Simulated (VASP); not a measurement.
# Sn: structure and properties in VASP, part 2 of 3

What structure and properties does PBEsol give Sn, and how near are they to the measured ones? The start is a cell from a database of measured crystal structures.

VASP 6.6.1; PBEsol; plane waves and PAW (Sn_d).

Still holding for the runs below: The k-mesh is coarse for a metal.

So far. Step 2 (Relaxing cell and atoms (PBEsol)): It ends with forces that vanish by symmetry and a pressure of 0.00 GPa. The volume lies +3.6 % from that of the database's start. Step 3 (Second relaxation): It ends with forces that vanish by symmetry and a pressure of 0.04 GPa. The volume moved by under 0.01 %: the run met its threshold at the first step. The relaxed cell has a = 6.544 Å (conventional setting).

The database entry behind the starting cell differs from later determinations by our own check (about 0.3 % short, nanocrystals), so it need not match the best structure at ambient conditions.

### 4. Density, ELF and potential (PBEsol)

The relaxed cell gets a fresh self-consistent run, on a basis set for its own volume, to fix the density and to check the remaining stress.

The input, INCAR:

```
SYSTEM = Sn
PREC = Accurate
ENCUT = 400
EDIFF = 1E-06
NELM = 100
ISMEAR = 1
SIGMA = 0.2
LREAL = .FALSE.
ALGO = Normal
GGA = PS
NBANDS = 20
LORBIT = 11
LWAVE = .FALSE.
LCHARG = .TRUE.
ISIF = 2
LELF = .TRUE.
LVHAR = .TRUE.
```

The input, POSCAR:

```
Sn
1.0
    0.0000000000      3.2720116040      3.2720116040
    3.2720116040      0.0000000000      3.2720116040
    3.2720116040      3.2720116040      0.0000000000
Sn
2
Direct
    0.0000000000      0.0000000000      0.0000000000
    0.2500000000      0.2500000000      0.2500000000
```

The input, KPOINTS:

```
Automatic mesh
0
Gamma
5 5 5
0 0 0
```

The projector-augmented-wave data sets are Sn_d (PBE family, release 64).

On the command line:

```sh
> mpirun -np 2 vasp_std
```

What it wrote:

```text
[banner, memory and clock lines left out]
running    2 mpi-ranks, on    1 nodes
 distrk:  each k-point on    2 cores,    1 groups
 distr:  one band on    1 cores,    2 groups

 POSCAR found type information on POSCAR Sn
 POSCAR found :  1 types and       2 ions
 [... a notice as in an earlier step ...]

 LDA part: xc-table for (Slater+PW92), standard interpolation
 POSCAR, INCAR and KPOINTS ok, starting setup
 FFT: planning ... GRIDC
 FFT: planning ... GRID_SOFT
 FFT: planning ... GRID
 WAVECAR not read
 entering main loop
       N       E                     dE             d eps       ncg     rms          rms(c)
[... 1 cycle as in an earlier step ...]
DAV:   2     0.128960412407E+02   -0.19146E+03   -0.18832E+03   408   0.402E+02
DAV:   3    -0.782640922439E+01   -0.20722E+02   -0.20622E+02   468   0.135E+02
DAV:   4    -0.846345602388E+01   -0.63705E+00   -0.63654E+00   444   0.264E+01
DAV:   5    -0.848929885074E+01   -0.25843E-01   -0.25842E-01   568   0.492E+00    0.318E+00
DAV:   6    -0.841918396980E+01    0.70115E-01   -0.41001E-02   532   0.278E+00    0.180E+00
DAV:   7    -0.838550775750E+01    0.33676E-01   -0.53739E-02   448   0.260E+00    0.168E-01
DAV:   8    -0.838667262011E+01   -0.11649E-02   -0.72894E-03   412   0.101E+00    0.572E-02
DAV:   9    -0.838699236708E+01   -0.31975E-03   -0.39865E-04   424   0.135E-01    0.102E-02
DAV:  10    -0.838699932154E+01   -0.69545E-05   -0.18633E-05   540   0.405E-02    0.550E-03
DAV:  11    -0.838700157806E+01   -0.22565E-05   -0.38721E-06   332   0.103E-02    0.818E-04
DAV:  12    -0.838700153459E+01    0.43464E-07   -0.10035E-07   268   0.313E-03
   1 F= -.83870015E+01 E0= -.83869609E+01  d E =-.121958E-03
```

Elapsed: 7.6 s, on 2 MPI ranks of AMD EPYC 7R43, shared host; peak memory 0.21 GiB; 14 s of CPU time.

Parts of OUTCAR (step 4):

```text
 Found     10 irreducible k-points:

   NELECT =      28.0000    total number of electrons

 E-fermi :   5.1243

  Total        0.0156618      0.0156618      0.0156618     -0.0000000      0.0000000     -0.0000000
  in kB        0.3581605      0.3581605      0.3581605     -0.0000000      0.0000000     -0.0000000
  external PRESSURE =       0.3581605 kB  Pullay stress =       0.0000000 kB

 POSITION                                       TOTAL-FORCE (eV/Angst)
 -----------------------------------------------------------------------------------
      0.00000      0.00000      0.00000         0.000000      0.000000     -0.000000
      1.63601      1.63601      1.63601        -0.000000     -0.000000      0.000000
 -----------------------------------------------------------------------------------
    total drift:                                0.000000      0.000000      0.000000

  FREE ENERGIE OF THE ION-ELECTRON SYSTEM (eV)
  ---------------------------------------------------
  free  energy   TOTEN  =        -8.3870015346 eV

  energy  without entropy=       -8.3868795763  energy(sigma->0) =       -8.38696088

[... 17 parts as in an earlier step ...]
```

Numbers from this step:

| Property | Result |
| --- | --- |
| SCF cycles | 12 |

Valence electrons inside each PAW sphere by angular momentum. Sphere charges, by row:

```csv
atom,s (e),p (e),d (e),tot (e)
Sn1,1.162,1.195,9.967,12.32
Sn2,1.162,1.195,9.967,12.32
```

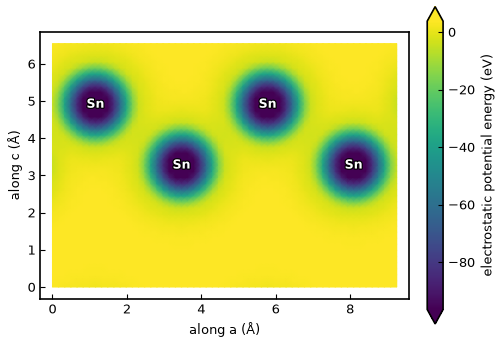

Electrostatic potential energy in the ac plane of a cell with a along [110], b along [-110] and c along [001] of the cube at fractional y = 0.000, with atoms of Sn within 0.2 Å of it. With pseudopotentials it is smooth inside the atoms' cores, unlike the true potential. The map starts off the cell's origin, so that atoms lie inside it.

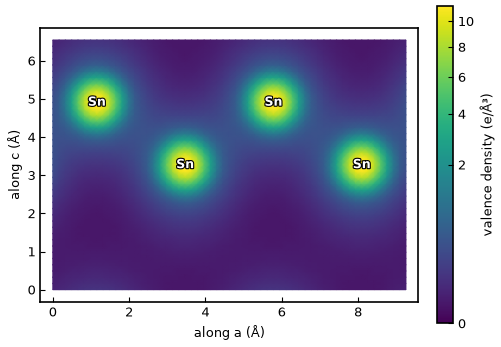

Valence density in the ac plane of a cell with a along [110], b along [-110] and c along [001] of the cube at fractional y = 0.000, with atoms of Sn within 0.2 Å of it. It is the smooth field of the valence electrons, not physical close to the nuclei. The map starts off the cell's origin, so that atoms lie inside it. The colour scale is stretched toward low values.

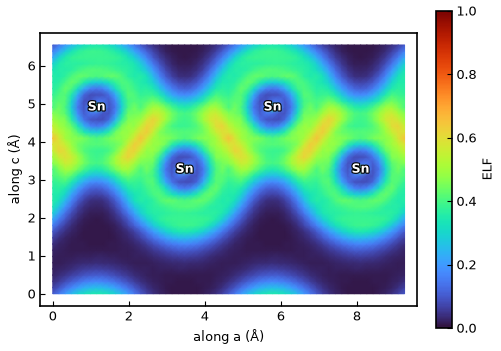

ELF in the ac plane of a cell with a along [110], b along [-110] and c along [001] of the cube at fractional y = 0.000, with atoms of Sn within 0.2 Å of it. It is the smooth field of the valence electrons, not physical close to the nuclei. The map starts off the cell's origin, so that atoms lie inside it.

In this run the pressure is 0.04 GPa, small enough to go on.

### 5. Band structure (PBEsol)

Levels along the symmetry lines show where the bands peak and cross; KPOINTS_OPT computes them in the converged potential.

The input, INCAR:

```
SYSTEM = Sn
PREC = Accurate
ENCUT = 400
EDIFF = 1E-06
NELM = 100
ISMEAR = 1
SIGMA = 0.2
LREAL = .FALSE.
ALGO = Normal
GGA = PS
NBANDS = 26
LORBIT = 11
LWAVE = .FALSE.
LCHARG = .FALSE.
KPAR = 2
```

POSCAR is that of step 4.

KPOINTS is that of step 4.

The input, KPOINTS_OPT:

```
Line mode
16
Line-mode
Reciprocal
  0.00000000   0.00000000   0.00000000 GAMMA
  0.50000000   0.00000000   0.50000000 X

  0.50000000   0.00000000   0.50000000 X
  0.50000000   0.25000000   0.75000000 W

  0.50000000   0.25000000   0.75000000 W
  0.37500000   0.37500000   0.75000000 K

  0.37500000   0.37500000   0.75000000 K
  0.00000000   0.00000000   0.00000000 GAMMA

  0.00000000   0.00000000   0.00000000 GAMMA
  0.50000000   0.50000000   0.50000000 L

  0.50000000   0.50000000   0.50000000 L
  0.62500000   0.25000000   0.62500000 U

  0.62500000   0.25000000   0.62500000 U
  0.50000000   0.25000000   0.75000000 W

  0.50000000   0.25000000   0.75000000 W
  0.50000000   0.50000000   0.50000000 L

  0.50000000   0.50000000   0.50000000 L
  0.37500000   0.37500000   0.75000000 K

  0.62500000   0.25000000   0.62500000 U
  0.50000000   0.00000000   0.50000000 X
```

On the command line:

```sh
> mpirun -np 2 vasp_std
```

What it wrote:

```text
[... set-up lines as in an earlier step ...]
 entering main loop
       N       E                     dE             d eps       ncg     rms          rms(c)
DAV:   1     0.222821914836E+03    0.22282E+03   -0.11747E+04   530   0.131E+03
DAV:   2     0.198245557815E+02   -0.20300E+03   -0.19659E+03   536   0.362E+02
DAV:   3    -0.748986603555E+01   -0.27314E+02   -0.27072E+02   606   0.117E+02
DAV:   4    -0.845538197156E+01   -0.96552E+00   -0.96388E+00   574   0.245E+01
DAV:   5    -0.848923391790E+01   -0.33852E-01   -0.33850E-01   740   0.421E+00    0.318E+00
DAV:   6    -0.841920185178E+01    0.70032E-01   -0.35041E-02   704   0.212E+00    0.180E+00
DAV:   7    -0.838553196826E+01    0.33670E-01   -0.43369E-02   688   0.201E+00    0.169E-01
DAV:   8    -0.838668379997E+01   -0.11518E-02   -0.70566E-03   592   0.758E-01    0.551E-02
DAV:   9    -0.838698708210E+01   -0.30328E-03   -0.42731E-04   560   0.148E-01    0.914E-03
DAV:  10    -0.838699923972E+01   -0.12158E-04   -0.24155E-05   690   0.308E-02    0.629E-03
DAV:  11    -0.838700185559E+01   -0.26159E-05   -0.41587E-06   504   0.168E-02    0.125E-03
DAV:  12    -0.838700152134E+01    0.33425E-06   -0.51667E-07   414   0.946E-03
   1 F= -.83870015E+01 E0= -.83869609E+01  d E =-.121793E-03
 Start KPOINTS_OPT (optional k-point list driver)
k-point batch [1-10\160]
       N       E                     dE             ncg
DAV:   1    -0.724998218351E+03   -0.25443E+04      548
DAV:   2    -0.279145212673E+04   -0.20665E+04      530
DAV:   3    -0.308220350833E+04   -0.29075E+03      566
DAV:   4    -0.309294099806E+04   -0.10737E+02      554
DAV:   5    -0.309332375474E+04   -0.38276E+00      732
DAV:   6    -0.309332742849E+04   -0.36737E-02      586
DAV:   7    -0.309332754218E+04   -0.11369E-03      752
DAV:   8    -0.309332754317E+04   -0.98476E-06      428
[...]
k-point batch [151-160\160]
       N       E                     dE             ncg
DAV:   1    -0.901370290856E+03   -0.85987E+04      548
DAV:   2    -0.292255976160E+04   -0.20212E+04      520
DAV:   3    -0.319108438271E+04   -0.26852E+03      676
DAV:   4    -0.319974422113E+04   -0.86598E+01      576
DAV:   5    -0.320005494702E+04   -0.31073E+00      770
DAV:   6    -0.320005768870E+04   -0.27417E-02      630
DAV:   7    -0.320005778480E+04   -0.96098E-04      788
DAV:   8    -0.320005778565E+04   -0.84871E-06      462
```

Elapsed: 75 s, on 2 MPI ranks; peak memory 0.28 GiB; 2.5 min of CPU time.

From OUTCAR (step 5):

```text
   k-points           NKPTS =     10   k-points in BZ     NKDIM =     10   number of bands    NBANDS=     26

   NELECT =      28.0000    total number of electrons

 E-fermi :   5.1243

 k-point     1 :       0.0000    0.0000    0.0000
  band No.  band energies     occupation
    ...
      8     -15.9540      2.00000
      9     -15.9479      2.00000
     10     -15.9479      2.00000
     11      -5.2244      2.00000
     12       4.3778      2.00000
     13       5.3283     -0.05412
     14       5.3283     -0.05412
     15       5.3283     -0.05412
     16       7.3822     -0.00000
     17       7.3822     -0.00000
    ...

  Total        0.0141661      0.0141661      0.0141661     -0.0000000     -0.0000000      0.0000000
  in kB        0.3239570      0.3239570      0.3239570     -0.0000000     -0.0000000      0.0000000
  external PRESSURE =       0.3239570 kB  Pullay stress =       0.0000000 kB

 POSITION                                       TOTAL-FORCE (eV/Angst)
 -----------------------------------------------------------------------------------
      0.00000      0.00000      0.00000         0.000000      0.000000      0.000000
      1.63601      1.63601      1.63601        -0.000000     -0.000000     -0.000000
 -----------------------------------------------------------------------------------
    total drift:                                0.000000      0.000000      0.000000

  FREE ENERGIE OF THE ION-ELECTRON SYSTEM (eV)
  ---------------------------------------------------
  free  energy   TOTEN  =        -8.3870015213 eV

  energy  without entropy=       -8.3868797286  energy(sigma->0) =       -8.38696092

[... 11 parts as in an earlier step ...]

[... 5 further parts left out ...]
```

Spin-orbit coupling is off here; with elements this heavy it splits and shifts levels by tenths of an eV or more.

This step gave:

```yaml
bands: 26
pressure: 0.03240 GPa
```

The electronic bands at the labelled points (eV, zero at the Fermi level; # counts the bands kept):

```csv
point,#1,#2,#3,#4,#5,#6,#7,#8
Γ,-10.35,-0.75,0.20,0.20,0.20,2.26,2.26,2.26
X,-7.33,-7.33,-2.27,-2.27,0.90,0.90,7.66,7.66
W,-7.28,-7.28,-2.84,-2.84,3.43,3.43,4.09,4.09
K,-7.73,-6.86,-3.17,-1.92,1.17,3.40,5.73,6.02
Γ,-10.35,-0.75,0.20,0.20,0.20,2.26,2.26,2.26
L,-8.77,-6.11,-0.97,-0.97,0.01,3.31,3.31,5.66
U,-7.73,-6.86,-3.17,-1.92,1.17,3.40,5.73,6.02
W,-7.28,-7.28,-2.84,-2.84,3.43,3.43,4.09,4.09
L,-8.77,-6.11,-0.97,-0.97,0.01,3.31,3.31,5.66
K,-7.73,-6.86,-3.17,-1.92,1.17,3.40,5.73,6.02
jump to U,-7.73,-6.86,-3.17,-1.92,1.17,3.40,5.73,6.02
X,-7.33,-7.33,-2.27,-2.27,0.90,0.90,7.66,7.66
```

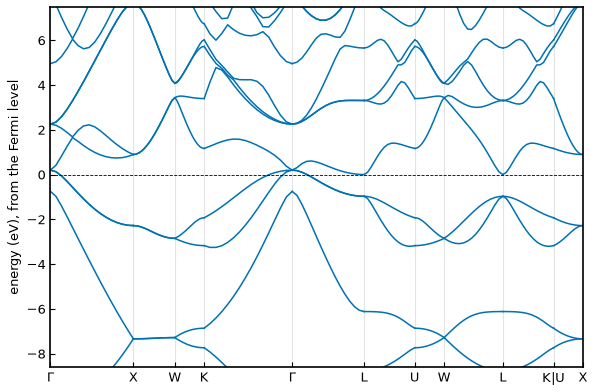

Electronic bands along the path.

There is no gap at this level.

### 6. Total and projected DOS (PBEsol)

A density of states needs more k-points than a total energy; ISMEAR = -5 takes tetrahedra, and LORBIT projects the states on the PAW spheres. The mesh is finer than in the run before.

Edit INCAR of step 5 so:

```diff
@@ -5,3 +5,3 @@
 NELM = 100
-ISMEAR = 1
+ISMEAR = -5
 SIGMA = 0.2
@@ -15 +15,2 @@
 KPAR = 2
+NEDOS = 2001
```

POSCAR is that of step 5.

The input, KPOINTS:

```
Automatic mesh
0
Gamma
8 8 8
0 0 0
```

On the command line:

```sh
> mpirun -np 2 vasp_std
```

What it wrote:

```text
[... set-up lines as in an earlier step ...]
 entering main loop
       N       E                     dE             d eps       ncg     rms          rms(c)
DAV:   1     0.223668041852E+03    0.22367E+03   -0.11902E+04  1568   0.133E+03
DAV:   2     0.190424433258E+02   -0.20463E+03   -0.19830E+03  1540   0.361E+02
DAV:   3    -0.763363353784E+01   -0.26676E+02   -0.26501E+02  1760   0.116E+02
DAV:   4    -0.852341197792E+01   -0.88978E+00   -0.88907E+00  1710   0.239E+01
DAV:   5    -0.855481739881E+01   -0.31405E-01   -0.31399E-01  2194   0.409E+00    0.316E+00
DAV:   6    -0.848659906365E+01    0.68218E-01   -0.33091E-02  2078   0.213E+00    0.180E+00
DAV:   7    -0.845438275614E+01    0.32216E-01   -0.43500E-02  2036   0.202E+00    0.168E-01
DAV:   8    -0.845533077053E+01   -0.94801E-03   -0.66012E-03  1768   0.749E-01    0.540E-02
DAV:   9    -0.845556790597E+01   -0.23714E-03   -0.40545E-04  1670   0.142E-01    0.125E-02
DAV:  10    -0.845556649963E+01    0.14063E-05   -0.22755E-05  2022   0.302E-02    0.629E-03
DAV:  11    -0.845556664267E+01   -0.14303E-06   -0.33414E-06  1386   0.118E-02
   1 F= -.84555666E+01 E0= -.84555666E+01  d E =0.000000E+00
 -----------------------------------------------------------------------------
|                                                                             |
|           W    W    AA    RRRRR   N    N  II  N    N   GGGG   !!!           |
|           W    W   A  A   R    R  NN   N  II  NN   N  G    G  !!!           |
|           W    W  A    A  R    R  N N  N  II  N N  N  G       !!!           |
|           W WW W  AAAAAA  RRRRR   N  N N  II  N  N N  G  GGG   !            |
|           WW  WW  A    A  R   R   N   NN  II  N   NN  G    G                |
|           W    W  A    A  R    R  N    N  II  N    N   GGGG   !!!           |
|                                                                             |
|     Tetrahedron method does not include variations of the Fermi             |
|     occupations, so forces and stress will be inaccurate. We suggest        |
|     using a different smearing scheme ISMEAR = 1 or 2 for metals in         |
|     relaxations.                                                            |
|                                                                             |
 -----------------------------------------------------------------------------
```

It took 17 s on 2 MPI ranks; peak memory 0.28 GiB.

From OUTCAR (step 6):

```text
   k-points           NKPTS =     29   k-points in BZ     NKDIM =     29   number of bands    NBANDS=     26

   NELECT =      28.0000    total number of electrons

 E-fermi :   5.2304

 k-point     1 :       0.0000    0.0000    0.0000
  band No.  band energies     occupation
    ...
     10     -15.9638      2.00000
     11      -5.2338      2.00000
     12       4.3665      2.00000
     13       5.3185      1.80606
     14       5.3185      1.80606
     15       5.3185      0.00000
     16       7.3761      0.00000
     17       7.3761      0.00000
     18       7.3761      0.00000
     19      10.0717      0.00000
    ...

  Total       -0.1094746     -0.1094746     -0.1094746      0.0000000      0.0000000     -0.0000000
  in kB       -2.5035102     -2.5035102     -2.5035102      0.0000000      0.0000000     -0.0000000
  external PRESSURE =      -2.5035102 kB  Pullay stress =       0.0000000 kB

 POSITION                                       TOTAL-FORCE (eV/Angst)
 -----------------------------------------------------------------------------------
      0.00000      0.00000      0.00000        -0.000000     -0.000000      0.000000
      1.63601      1.63601      1.63601         0.000000      0.000000     -0.000000
 -----------------------------------------------------------------------------------
    total drift:                                0.000000     -0.000000      0.000000

  FREE ENERGIE OF THE ION-ELECTRON SYSTEM (eV)
  ---------------------------------------------------
  free  energy   TOTEN  =        -8.4555666427 eV

  energy  without entropy=       -8.4555666427  energy(sigma->0) =       -8.45556664

[... 7 parts as in an earlier step ...]

[... 9 further parts left out ...]
```

With tetrahedra the forces and stress of a metal are not exact derivatives of the energy.

Numbers from this step:

```yaml
scf_cycles: 11
irreducible_k_points: 29
free_energy_toten: -8.456 eV
fermi_energy: 5.230 eV
pressure: -0.2504 GPa
dos_at_the_fermi_level: 0.02507 states/eV/cell
```

The density of states has structure finer than the step of the table below, so its rows give means over 2 eV, whole bins alone (the curve runs from -12.0 to 7.70 eV). Peaks (eV: height): total -2.3: 2.13, 1.4: 2.27, 3.0: 2.32, 4.2: 2.16; Sn p -3.1: 0.811, -2.3: 1.02, 3.0: 0.721, 5.4: 0.745; Sn s -8.8: 0.859, -6.2: 0.685, 1.4: 0.382; Sn d 3.0: 0.204, 3.4: 0.170, 4.2: 0.217, 7.4: 0.285.

States under -12.0 eV and over 7.7 eV are left out. Table of density of states by energy, zero at the Fermi level; means over each step; values in states/eV/cell:

```csv
energy (eV),total,Sn p,Sn s,Sn d
-10,0.372,0.0102,0.225,0.00167
-8,0.671,0.0385,0.404,0.00671
-6,0.736,0.107,0.385,0.0105
-4,0.382,0.120,0.0980,0.00582
-2,1.64,0.802,0.0437,0.0307
0,0.353,0.150,0.0389,0.0143
2,1.47,0.422,0.193,0.0930
4,1.58,0.517,0.0596,0.149
6,1.41,0.384,0.0485,0.149
```

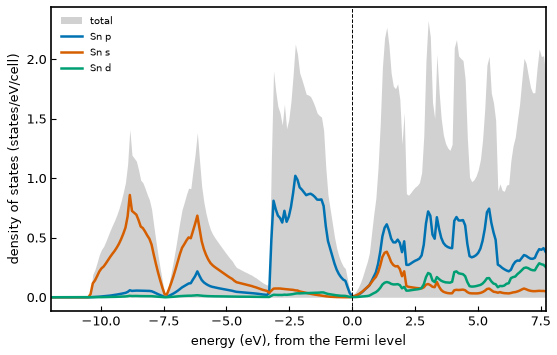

Density of states, plotted against energy.

The finer mesh and the other smearing move the Fermi level by +0.11 eV from the 5×5×5 run, one measure of the sampling error in the zero of the bands above. Of the states within 0.3 eV of the Fermi level, the largest shares in the PAW spheres are Sn p 48 % and Sn s 8 %. The rest lies in smaller channels or between the spheres.

### 7. Core-level energies (PBEsol)

ICORELEVEL = 1 prints the core eigenvalues in the potential of the ground state.

The input, INCAR:

```
SYSTEM = Sn
PREC = Accurate
ENCUT = 400
EDIFF = 1E-06
NELM = 100
ISMEAR = 1
SIGMA = 0.2
LREAL = .FALSE.
ALGO = Normal
GGA = PS
NBANDS = 20
LORBIT = 11
LWAVE = .FALSE.
LCHARG = .FALSE.
KPAR = 2
ICORELEVEL = 1
```

POSCAR is that of step 6.

The input, KPOINTS:

```
Automatic mesh
0
Gamma
5 5 5
0 0 0
```

On the command line:

```sh
> mpirun -np 2 vasp_std
```

What it wrote:

```text
[... set-up lines as in an earlier step ...]
 entering main loop
       N       E                     dE             d eps       ncg     rms          rms(c)
[... 12 cycles as in an earlier step ...]
   1 F= -.83870015E+01 E0= -.83869609E+01  d E =-.121958E-03
```

Run time: 10 s. Hardware: 2 MPI ranks; peak memory 0.25 GiB.

From OUTCAR (step 7):

```text
   NELECT =      28.0000    total number of electrons

 the core state eigenenergies are
   1-  1s -28997.6617  2s  -4369.1766  2p  -3920.7964  3s   -835.3654  3p   -688.9131
       3d   -463.6330  4s   -124.1993  4p    -79.9667
   2-  1s -28997.6617  2s  -4369.1766  2p  -3920.7964  3s   -835.3654  3p   -688.9131
       3d   -463.6330  4s   -124.1993  4p    -79.9667

 E-fermi :   5.1243

[... 20 parts as in an earlier step ...]

[... 1 further part left out ...]
```

These are scalar-relativistic Kohn-Sham levels of the ground state, with no core hole, so they are not binding energies.

Numbers from this step:

| Property | Result |
| --- | --- |
| SCF cycles | 12 |
| bands | 20 |
| irreducible k-points | 10 |
| free energy (TOTEN) | -8.387 eV |
| Fermi energy | 5.124 eV |
| pressure | 0.03582 GPa |

Kohn-Sham core levels. Core levels, by row:

```csv
atom,shell,level below the Fermi level (eV)
Sn1,1s,29003
Sn1,2s,4374
Sn1,2p,3926
Sn1,3s,840.5
Sn1,3p,694
Sn1,3d,468.8
Sn1,4s,129.3
Sn1,4p,85.09
Sn2,1s,29003
Sn2,2s,4374
Sn2,2p,3926
Sn2,3s,840.5
Sn2,3p,694
Sn2,3d,468.8
Sn2,4s,129.3
Sn2,4p,85.09
```

Atoms of one element give levels within 0.1 eV of each other.

(Continued in part 3 of 3.)

[Lines on the potential files, build, host, timing and source positions are cut from VASP's logs without a mark.]

[Logs are printed without paths, hosts, clocks, repeated set-up lines and the standing remarks that a program may print on its own settings, such as how far it seeks lower states.]

[Hosts, paths, dates, database ids (printed as entryN), source tags and the programs' standing remarks are cut or masked in the printed files.]

[A measured line is paired with the nearest computed mode of its activity, which favours agreement.]

[In band tables of VASP the shares of atoms and orbitals are scaled to a sum of 1 inside the atoms' spheres.]
